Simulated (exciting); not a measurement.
# The Cd L₃ edge of CdF₂ from the Bethe–Salpeter equation

CdF₂ (space group Fm3̄m, No. 225), a = 5.388 Å. The absorbing Cd atom has eight F at 2.33 Å as nearest neighbours. The Cd L₃ edge comes from the Bethe–Salpeter equation on LDA bands in exciting, an all-electron program, with 16 empty bands on 4 × 4 × 4 k-points and a Lorentzian half width of 1.25 eV. The legend names which part of the interaction between the excited electron and the core hole is kept.

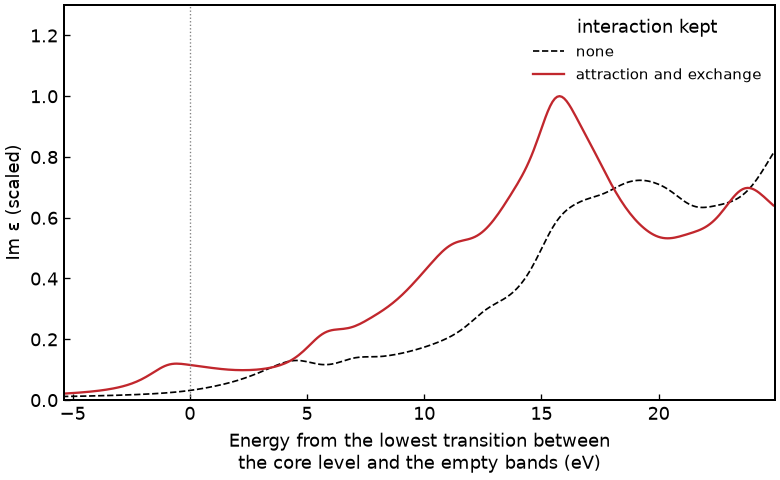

In the range drawn the curve without any interaction is highest at the end of the range, the one with the full interaction at 15.8 eV. Of the absorption drawn, the part below 3 eV rises from 3 to 5 %. The small maximum at −0.6 eV lies under the onset: there the electron is bound to the core hole. On 64 k-points such energies aren't converged. Fine structure above the first lines is partly a ripple of the mesh.

Unless a measurement is named, the values are calculated.

Wall times in the study that this comes from, which may hold more runs than are used here (exciting, LDA, LAPW, CdF2, 3 atoms), on shared hosts:

| run | k-mesh | empty bands | hardware | runs | wall time |
| --- | --- | --- | --- | --- | --- |
| SCF | 5×5×5 | – | 2 MPI ranks of Arm Neoverse V1 | 2 | 16 to 18 s each |
| core-level BSE | 4×4×4 | 16 | 2 MPI ranks of Arm Neoverse V1 | 1 | 9.9 min |
| independent-particle core spectrum, from stored matrix elements | 4×4×4 | 16 | 2 threads of Arm Neoverse V1 | 1 | 1.5 s |

Each time is that of one step. Some steps read the files of earlier runs, which need not all be listed here.
